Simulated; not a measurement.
# Birefringence of ZrSe₂

ZrSe₂ in the trigonal space group P3̄m1, a = 3.798 Å and c = 6.192 Å. The response was computed with LDA, from independent transitions between the bands, on a mesh of 9 × 9 × 4 k-points.

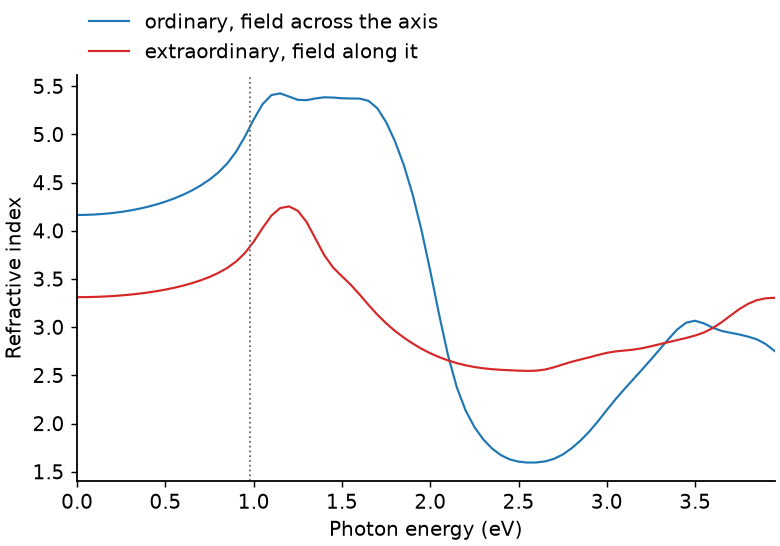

In this calculation the crystal is optically negative below the gap: light polarised along the optic axis sees the lower index, and the difference far below the gap is −0.852. At 0.9 eV, just below the smallest vertical gap on the mesh of 0.98 eV, it is −1.139. The dotted line marks that gap. The run leaves out local fields, which act differently on the two directions, so the difference may come out otherwise with them.

Small bumps, above all near the onset, can be left over from the k-mesh. The smallest gap of all, 0.35 eV on the mesh, is indirect; the weak absorption that sets in there needs phonons and is missing here. Since LDA tends to underestimate gaps, a measured index is probably lower.

Measured cost: 42 s on 4 threads of Intel Xeon Platinum 8375C at 2.90GHz (Ice Lake), shared host (SCF and optical response, LDA, ZrSe2, 3 atoms, k-mesh 7×7×4, cutoff 420 eV, dense mesh 9×9×4).
